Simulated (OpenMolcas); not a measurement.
**Multiconfigurational calculation for Cu³⁺**

- system: Cu³⁺, among 6 point charges of −0.65 e at 1.92 Å, trigonal antiprism (D3d), axial distortion 1.09, whose field is part of the energies.
- method: state-averaged CASSCF, active space 8 electrons in the shell 3d, basis ANO-RCC-VDZP, DKH2 scalar Hamiltonian, spin-orbit coupling by RASSI with atomic mean-field integrals (OpenMolcas)

Input:
```
&GATEWAY
Coord
1

Cu 0.0 0.0 0.0
Basis=ANO-RCC-VDZP
Group=XYZ
NoMove
AngMom=0.0 0.0 0.0
AMFI
XField
3 Angstrom 0
0.000000 1.657074 0.969798 -0.650000
1.435068 -0.828537 0.969798 -0.650000
1.435068 0.828537 -0.969798 -0.650000
&SEWARD
&RASSCF
FileOrb=start.orb
Symmetry=1
Spin=3
nActEl=8 0 0
Inactive=3 6
Ras2=5 0
CIRoot=10 10 1
SDav=10
CIMx=300
Iter=120 100
PrWF=0.3
OrbListing=Nothing
MaxOrb=0
>>> COPY $Project.JobIph JOB001
&RASSCF
FileOrb=start.orb
Symmetry=1
Spin=1
nActEl=8 0 0
Inactive=3 6
Ras2=5 0
CIRoot=15 15 1
SDav=15
CIMx=300
Iter=120 100
PrWF=0.3
OrbListing=Nothing
MaxOrb=0
>>> COPY $Project.JobIph JOB002
&RASSI
NrOfJobIphs=2 10 15
1 2 3 4 5 6 7 8 9 10
1 2 3 4 5 6 7 8 9 10 11 12 13 14 15
IphNames
JOB001
JOB002
EJob
SpinOrbit
DIPRint=1.0
SOCoupling=1000.0
Subsets=2
Property=9
'ANGMOM' 1 'ANGMOM' 2 'ANGMOM' 3 'MLTPL  1' 1 'MLTPL  1' 2 'MLTPL  1' 3
'AMFI' 1 'AMFI' 2 'AMFI' 3
SOProperty=3
'ANGMOM' 1 'ANGMOM' 2 'ANGMOM' 3
```

The file start.orb holds starting orbitals from an earlier step. A driver script formed the levels outside the program, from RASSI's spin-orbit matrix and the active-space energies, averaged over the components of each term or state.

Hardware: 1 thread of Arm Neoverse V1, 24 GiB of memory available, shared host.

Launched with:
```bash
OMP_NUM_THREADS=1 MOLCAS_MEM=1689 MOLCAS_PROJECT=a pymolcas a.inp > a.log  # once for each step of the input, in one work folder
```

Log (extracts):
```
--- SEWARD ---
Basis set label: CU.ANO-RCC...5S4P2D1F.

      Electronic valence basis set:
      ------------------
      Associated Effective Charge  29.000000 au
      Associated Actual Charge     29.000000 au
      Nuclear Model: Point charge

      Shell  nPrim  nBasis  Cartesian Spherical Contaminant
         s      21       5        X
         p      15       4        X
         d      10       2                 X
         f       6       1                 X
                  Relativistic Douglas-Kroll-Hess integrals:
                    - DKH order of Hamiltonian: 2
                    - DKH order of Properties : 0
                  Atomic mean-field integrals
--- RASSCF ---
Wave function specifications:
      -----------------------------

      Number of closed shell electrons          18
      Number of electrons in active shells       8
      Max number of holes in RAS1 space          0
      Max nr of electrons in RAS3 space          0
      Number of inactive orbitals                9
      Number of active orbitals                  5
      Number of secondary orbitals              20
      Spin quantum number                      1.0
      State symmetry                             1
Orbital specifications:
      -----------------------

      Symmetry species                           1   2
                                                ag  au
      Frozen orbitals                            0   0
      Inactive orbitals                          3   6
      Active orbitals                            5   0
      RAS1 orbitals                              0   0
      RAS2 orbitals                              5   0
      RAS3 orbitals                              0   0
      Secondary orbitals                         7  13
      Deleted orbitals                           0   0
      Number of basis functions                 15  19
      Number of CSFs                            10
      Number of root(s) required                10
      Iter CI   SX   CI       RASSCF       Energy    max ROT     max BLB   max BLB  Level Ln srch  Step   QN
          iter iter root      energy       change     param      element    value   shift minimum  type update
 Nr of preliminary CI iterations:   1
      Total energies have been shifted. Add                -1000.00 au
        1   1    6    0  -653.69222227    0.00E+00  -1.46E-01*   4  11 1  7.44E-01*  0.00   0.00    SX    NO
        2   1    6    0  -653.99857305   -3.06E-01* -8.02E-02    6  12 2  4.86E-01*  0.00   0.00    SX    NO
        3   1    6    0  -654.04432778   -4.58E-02* -6.51E-02    5  11 2 -2.86E-01*  0.00   0.00    SX    NO
        4   1    6    0  -654.07123025   -2.69E-02* -5.09E-02    6  12 2  2.32E-01*  0.00   0.00    SX    NO
        5   1    6    0  -654.08251103   -1.13E-02* -2.07E-02    5  11 2 -1.84E-01*  0.00   0.55    LS   YES
        6   1    5    0  -654.10648430   -2.40E-02* -2.57E-03    7  14 1  1.68E-02*  0.00   1.11    QN   YES
        7   1    4    0  -654.10671270   -2.28E-04* -6.42E-05    6  12 2  1.14E-03*  0.00   0.97    QN   YES
        8   1    3    0  -654.10671313   -4.32E-07* -7.11E-06    6  12 2  9.52E-05   0.00   1.05    QN   YES
        9   1    3    0  -654.10671313   -3.66E-09   1.03E-06    7  14 1  4.76E-06   0.00   1.08    QN   YES
      Convergence after  9 iterations
       10   1    3    0  -654.10671313   -2.93E-11   1.03E-06    5  11 2 -2.69E-07   0.00   1.08    QN   YES
      Natural orbitals and occupation numbers for root  1
      sym 1:   1.983006   1.016994   1.983006   1.016994   2.000000
      Natural orbitals and occupation numbers for root  2
      sym 1:   1.500000   1.500000   2.000000   1.500000   1.500000
      Natural orbitals and occupation numbers for root  3
      sym 1:   1.782826   1.782826   1.217174   1.217174   2.000000
::    RASSCF root number  1 Total energy:  -1654.14293338
::    RASSCF root number  2 Total energy:  -1654.13910703
::    RASSCF root number  3 Total energy:  -1654.13726060
::    RASSCF root number  4 Total energy:  -1654.13726060
::    RASSCF root number  5 Total energy:  -1654.13402927
::    RASSCF root number  6 Total energy:  -1654.13402927
::    RASSCF root number  7 Total energy:  -1654.13341661
::    RASSCF root number  8 Total energy:  -1654.04048797
::    RASSCF root number  9 Total energy:  -1654.03430330
::    RASSCF root number 10 Total energy:  -1654.03430330
--- RASSCF ---
Wave function specifications:
      -----------------------------

      Number of closed shell electrons          18
      Number of electrons in active shells       8
      Max number of holes in RAS1 space          0
      Max nr of electrons in RAS3 space          0
      Number of inactive orbitals                9
      Number of active orbitals                  5
      Number of secondary orbitals              20
      Spin quantum number                      0.0
      State symmetry                             1
Orbital specifications:
      -----------------------

      Symmetry species                           1   2
                                                ag  au
      Frozen orbitals                            0   0
      Inactive orbitals                          3   6
      Active orbitals                            5   0
      RAS1 orbitals                              0   0
      RAS2 orbitals                              5   0
      RAS3 orbitals                              0   0
      Secondary orbitals                         7  13
      Deleted orbitals                           0   0
      Number of basis functions                 15  19
      Number of CSFs                            15
      Number of root(s) required                15
      Iter CI   SX   CI       RASSCF       Energy    max ROT     max BLB   max BLB  Level Ln srch  Step   QN
          iter iter root      energy       change     param      element    value   shift minimum  type update
 Nr of preliminary CI iterations:   1
      Total energies have been shifted. Add                -1000.00 au
        1   1    5    0  -654.00997637    0.00E+00   3.07E-03    4  11 1 -1.19E-02*  0.00   0.00    SX    NO
        2   1    5    0  -654.01005446   -7.81E-05* -1.92E-03    5  10 2 -1.10E-02*  0.00   0.00    SX    NO
        3   1    5    0  -654.01007390   -1.94E-05* -1.72E-03    5  10 2  7.71E-03*  0.00   0.00    SX    NO
        4   1    5    0  -654.01008680   -1.29E-05*  1.43E-03    5  10 2 -6.74E-03*  0.00   0.00    SX    NO
        5   1    5    0  -654.01009608   -9.27E-06* -6.54E-04    5  10 2  5.65E-03*  0.00   0.54    LS   YES
        6   1    3    0  -654.01011895   -2.29E-05* -3.26E-06    4  11 1 -1.97E-05   0.00   1.00    QN   YES
        7   1    2    0  -654.01011895   -3.88E-10   1.95E-07    5  10 2 -2.40E-06   0.00   1.05    QN   YES
      Convergence after  7 iterations
        8   1    2    0  -654.01011895   -2.50E-12   1.95E-07    5  10 2 -2.53E-07   0.00   1.05    QN   YES
      Natural orbitals and occupation numbers for root  1
      sym 1:   1.782655   1.346693   1.961250   1.360522   1.548880
      Natural orbitals and occupation numbers for root  2
      sym 1:   1.648108   1.351696   1.648526   1.351671   2.000000
      Natural orbitals and occupation numbers for root  3
      sym 1:   1.831369   1.831369   1.546438   1.395412   1.395412
::    RASSCF root number  1 Total energy:  -1654.05613978
::    RASSCF root number  2 Total energy:  -1654.05613978
::    RASSCF root number  3 Total energy:  -1654.05486992
::    RASSCF root number  4 Total energy:  -1654.05192302
::    RASSCF root number  5 Total energy:  -1654.05192301
::    RASSCF root number  6 Total energy:  -1654.01240679
::    RASSCF root number  7 Total energy:  -1654.01240679
::    RASSCF root number  8 Total energy:  -1654.00973658
::    RASSCF root number  9 Total energy:  -1654.00935230
::    RASSCF root number 10 Total energy:  -1654.00591136
::    RASSCF root number 11 Total energy:  -1654.00591136
::    RASSCF root number 12 Total energy:  -1654.00303064
::    RASSCF root number 13 Total energy:  -1654.00303064
::    RASSCF root number 14 Total energy:  -1654.00195066
::    RASSCF root number 15 Total energy:  -1653.81705170
--- RASSI ---
SPIN-FREE ENERGIES:
  (Shifted by EMIN (a.u.) =      -1654.1429333830)

 SF State       Relative EMIN(au)   Rel lowest level(eV)    D:o, cm**(-1)      L_eff

     1             0.0000000000        0.0000000000              0.0000         3.0
     2             0.0038263577        0.1041204984            839.7885         3.0
     3             0.0056727843        0.1543643260           1245.0323         3.0
     4             0.0056727861        0.1543643734           1245.0326         3.0
     5             0.0089041173        0.2422933755           1954.2279         3.0
     6             0.0089041173        0.2422933755           1954.2279         3.0
     7             0.0095167721        0.2589645606           2088.6900         3.0
    11             0.0867935982        2.3617741235          19048.9930         2.0
    12             0.0867935989        2.3617741421          19048.9931         2.0
    13             0.0880634660        2.3963289879          19327.6967         2.0
    14             0.0910103678        2.4765182698          19974.4669         2.0
    15             0.0910103695        2.4765183158          19974.4673         2.0
     8             0.1024454138        2.7876817244          22484.1694         1.0
     9             0.1086300805        2.9559750782          23841.5469         1.0
    10             0.1086300811        2.9559750934          23841.5470         1.0
    16             0.1305265974        3.5518096561          28647.2768         4.0
    17             0.1305265974        3.5518096561          28647.2768         4.0
    18             0.1331968078        3.6244697850          29233.3203         4.0
    19             0.1335810879        3.6349265770          29317.6600         4.0
    20             0.1370220245        3.7285592336          30072.8583         4.0
    21             0.1370220259        3.7285592696          30072.8586         4.0
    22             0.1399027382        3.8069474471          30705.1019         4.0
    23             0.1399027399        3.8069474914          30705.1023         4.0
    24             0.1409827272        3.8363354430          30942.1321         4.0
    25             0.3258816868        8.8676924501          71522.7631         0.0
     Dipole printing threshold changed to   1.00000000E+00
Eigenvalues of complex Hamiltonian:
   -----------------------------------
  (Shifted by EMIN (a.u.) =      -1654.1429333830)

 SO State       Relative EMIN(au)   Rel lowest level(eV)    D:o, cm**(-1)     J-value

     1            -0.0045592674        0.0000000000              0.0000         2.3
     2            -0.0045592672        0.0000000036              0.0000         2.3
     3            -0.0038007286        0.0206408925            166.4800         3.4
     4            -0.0002795988        0.1164557137            939.2787         3.4
     5            -0.0002795975        0.1164557512            939.2790         3.4
     6            -0.0002785292        0.1164848199            939.5134         2.8
     7             0.0009902407        0.1510098073           1217.9762         3.5
     8             0.0009902411        0.1510098178           1217.9763         3.5
     9             0.0025125668        0.1924344110           1552.0882         3.3
    10             0.0068453912        0.3103365698           2503.0332         1.8
    11             0.0069167121        0.3122773111           2518.6864         1.8
    12             0.0075067638        0.3283334348           2648.1877         2.5
    13             0.0075067648        0.3283334634           2648.1880         2.5
    14             0.0093661855        0.3789308774           3056.2836         2.6
    15             0.0093661863        0.3789308993           3056.2838         2.6
    16             0.0094624898        0.3815514510           3077.4200         2.8
    17             0.0140940672        0.5075830916           4093.9337         1.7
    18             0.0140940686        0.5075831297           4093.9340         1.7
    19             0.0154934028        0.5456609541           4401.0524         1.9
    20             0.0159268579        0.5574558683           4496.1848         1.7
    21             0.0159268585        0.5574558831           4496.1849         1.7
    22             0.0853518613        2.4466064499          19733.2118         1.7
    23             0.0853518619        2.4466064678          19733.2120         1.7
    24             0.0862216898        2.4702756887          19924.1171         2.0
    25             0.0891893107        2.5510287682          20575.4346         1.1
    26             0.0891893123        2.5510288109          20575.4350         1.1
    27             0.1035672860        2.9422734072          23731.0354         1.5
    28             0.1035672862        2.9422734130          23731.0355         1.5
    29             0.1036575924        2.9447307688          23750.8554         1.8
    30             0.1087005734        3.0819572742          24857.6618         1.0
    31             0.1087005738        3.0819572856          24857.6619         1.0
    32             0.1097242756        3.1098136306          25082.3385         1.1
    33             0.1097242761        3.1098136428          25082.3386         1.1
    34             0.1107932065        3.1389007210          25316.9417         1.0
    35             0.1115037757        3.1582362934          25472.8936         0.6
    36             0.1306756864        3.6799305612          29680.6416         1.6
    37             0.1306756864        3.6799305612          29680.6416         1.6
    38             0.1333384416        3.7523878212          30265.0488         2.9
    39             0.1337205497        3.7627855117          30348.9119         2.9
    40             0.1371613730        3.8564150830          31104.0853         3.5
    41             0.1371613743        3.8564151190          31104.0856         3.5
Weights of the five most important spin-orbit-free states for each spin-orbit state.

 SO State  Total energy (au)           Spin-free states, spin, and weights
 -------------------------------------------------------------------------------------------------------
    1        -0.004559       1 1.0  0.6542    2 1.0  0.2601    3 1.0  0.0655    6 1.0  0.0086    7 1.0  0.0075
    2        -0.004559       1 1.0  0.6542    2 1.0  0.2601    4 1.0  0.0655    5 1.0  0.0086    7 1.0  0.0075
    3        -0.003801       1 1.0  0.6775    3 1.0  0.1500    4 1.0  0.1500    7 1.0  0.0133    5 1.0  0.0041
    4        -0.000280       3 1.0  0.4507    2 1.0  0.2310    6 1.0  0.0917    7 1.0  0.0899    5 1.0  0.0621
    5        -0.000280       4 1.0  0.4507    2 1.0  0.2310    5 1.0  0.0918    7 1.0  0.0899    6 1.0  0.0621
    6        -0.000279       2 1.0  0.4575    6 1.0  0.1468    5 1.0  0.1468    4 1.0  0.1240    3 1.0  0.1239
    7         0.000990       5 1.0  0.3045    4 1.0  0.2695    3 1.0  0.2225    7 1.0  0.1586    2 1.0  0.0377
    8         0.000990       6 1.0  0.3045    3 1.0  0.2695    4 1.0  0.2225    7 1.0  0.1586    2 1.0  0.0377
    9         0.002513       7 1.0  0.3419    6 1.0  0.3268    5 1.0  0.3268    1 1.0  0.0014    3 1.0  0.0010
   10         0.006845       1 1.0  0.2942    3 1.0  0.2363    4 1.0  0.2363    7 1.0  0.1751    5 1.0  0.0286
   11         0.006917       2 1.0  0.4755    3 1.0  0.2360    4 1.0  0.2360    5 1.0  0.0263    6 1.0  0.0263
   12         0.007507       2 1.0  0.2856    1 1.0  0.2728    5 1.0  0.2113    4 1.0  0.1126    6 1.0  0.1088
```

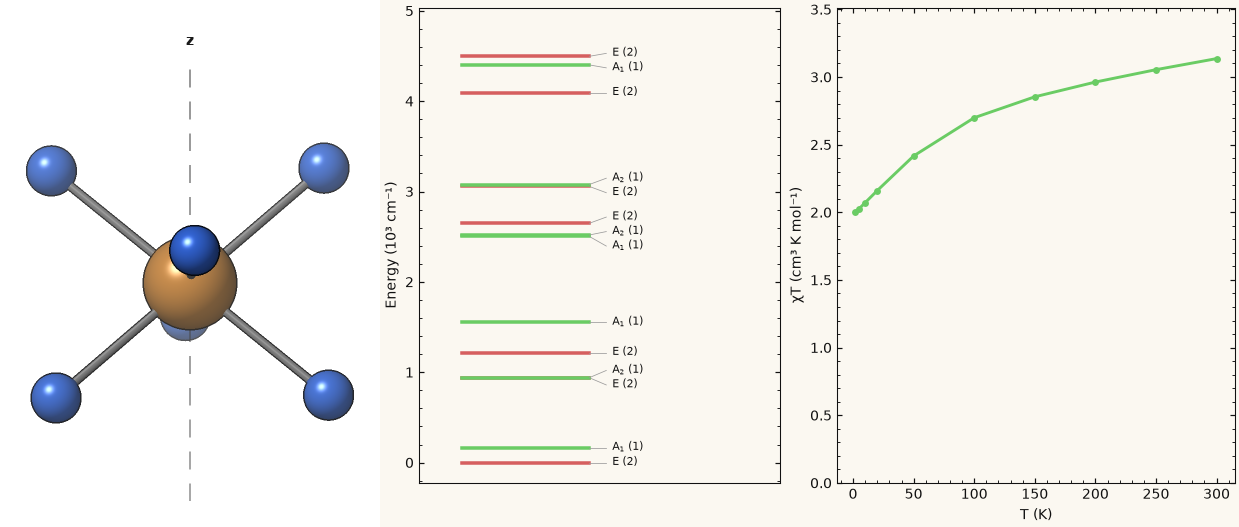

**Figure 1.** Cu³⁺ (3d⁸) among 6 point charges of −0.65 e at 1.92 Å, arranged as: trigonal antiprism (D3d), axial distortion 1.09, with its levels and susceptibility. Labels give the representation in O, Td, D4 or D3 as the site allows (double group for half-integer spin) where it could be assigned and, in brackets, the degeneracy; spin-free states, where drawn, share the zero of the spin-orbit levels. Powder susceptibility by Van Vleck's formula. The ground level is E, doubly degenerate, 100 % from states of spin multiplicity 3. Its principal g values are 0.00, 0.00 and 7.96, easy-axis. The next level lies at 166 cm⁻¹ (A₁). χT is 2.00 cm³ K mol⁻¹ at 2 K and 3.14 at 300 K, an effective moment of 5.01 μB.

Results in brief:

- outcome: converged
- energy of the lowest spin-free term: −1654.14293 hartree
- energy of the lowest spin-orbit level: −1654.14749 hartree
- largest spread among components of a term: 0.0 cm⁻¹
- wall time: 4.9 s

Notes:

Without dynamic correlation the splittings between terms come out too large, often by 20 to 50 %. To bear in mind: point charges lack covalency, field too small at true ligand charges.
